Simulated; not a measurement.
# TiCo: density of states by spin

TiCo, cubic, space group Pm3̄m (No. 221); a = 2.986 Å. Calculated with the PBEsol functional (a plane-wave cutoff of 420 eV and 14 × 14 × 14 k-points); the density of states was taken on 22 × 22 × 22 k-points. Moments: Co 0.9 μB, on a single atom of the cell. Other orders can lie lower.

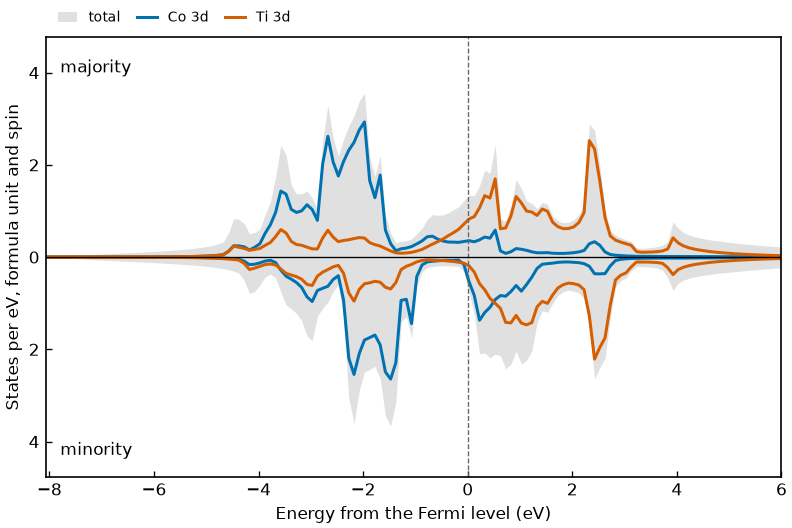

Filled majority states outnumber filled minority ones by 0.80 per formula unit: that is the net spin moment in μB. At the Fermi level the two spins have 1.3 (majority) and 0.66 (minority) states per eV and formula unit. Majority states prevail there. Averaged over filled and empty states, the Co 3d states of the two spins are centred at −2.00 and −1.15 eV, an exchange splitting of 0.85 eV. Whether the real metal orders at all isn't settled by such a run.

The structure is taken as given: this run doesn't tell whether it is the form that the compound takes at room conditions.

The run (SCF, bands and DOS, PBEsol, spin-polarised, TiCo, 2 atoms, k-mesh 14×14×14, cutoff 420 eV, dense mesh 22×22×22) took 19 s on 2 threads of AMD EPYC 7R43 (Zen 3), shared host.
